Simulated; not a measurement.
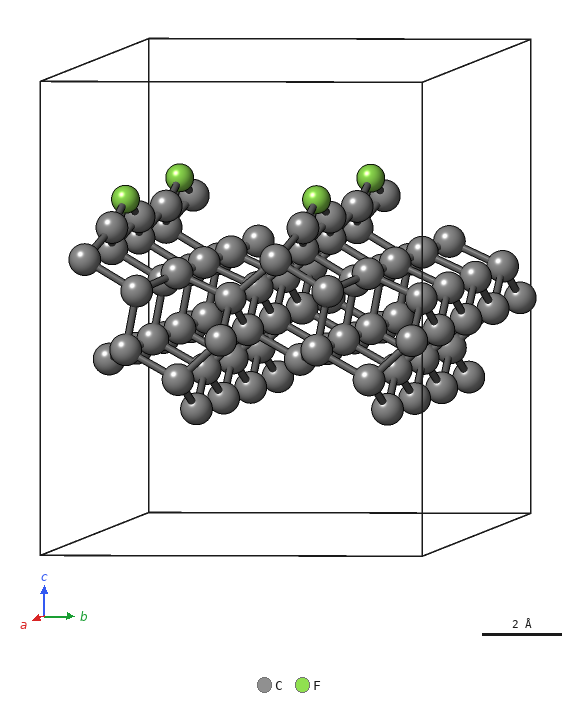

Fig. 1: The starting structure (ball-and-stick view of the 2 × 2 repeat of the cell, with the vacuum cut short, seen slightly off an axis). An atom can appear more than once, as a periodic image.

# Geometry relaxation of C20F (part 1 of 5)

- system: C20F (slab, 21 atoms in the cell)
- method: DFT PBE, scalar-relativistic, plane waves, PAW, PAW set soft_1, spin-polarised

The structure derives from an entry of the Crystallography Open Database. The input holds or restrains some coordinates. Forces given for the steps count only the free coordinates.

### Log
```
Engine: dft, x86_64-unknown-linux-gnu
Pseudopotentials: kind: paw
Pseudopotential: C, paw, valence charge 4, recommended cutoff 420 eV (normal), [file]
Pseudopotential: F, paw, valence charge 7, recommended cutoff 420 eV (normal), [file]
Functional definition: PBE
  parameter kappa = 0.804
  parameter beta = 0.06672455060314922
  exchange = pbe_x(kappa = kappa, mu = beta*pi^2/3)
  correlation = pbe_c(beta = beta)
Crystal: 21 atoms, lattice volume = 475.504 Å³
Basis set: ecut = 420 eV, 9291 PW (Γ), exchange–correlation on 72×72×270 points (8 copies of the dense FFT grid, shifted against one another)
Bands: 65, of which v1, the nominal top of the filled ones, is band 44 counted from 1 (43 counted from 0)
Symmetry: 1 space group operations
k-points: 20 of 36 (time reversal used)
Non-local potential: C, projectors of the file, l = 0: 2, l = 1: 2, l = 2: 1
Non-local potential: F, projectors of the file, l = 0: 2, l = 1: 2, l = 2: 1
PAW form: soft (Blöchl's): semilocal exchange-correlation on the pseudo side does not see the compensation charge
PAW one-centre angular grid: C, 110 points (default); XC on 64 Gauss nodes
PAW one-centre angular grid: F, 110 points (default); XC on 64 Gauss nodes
Initial density: superposition of atomic densities (neutral atoms: chi_scale 0, normalization atom)
Starting moments: Σ|m| = 1 μB on 1 of 21 sites
Initial wavefunctions: pseudopotential atomic-orbital guess
Functional: x = pbe(κ = 0.804, μ = 0.2195149727645171), c = pbe(β = 0.06672455060314922)
```

The PBE relaxation behind this (21 atoms in its input) took 4 min on 4 threads of Intel Xeon 6975P-C (Granite Rapids), with a peak memory of 1.7 GiB. The command was `dft run input.yaml --threads 4 --pin off --max-ram 12288MiB --backend cpu --events-out ev --progress --plain --runs-dir out`. The host was shared with other jobs. The program was a development build.
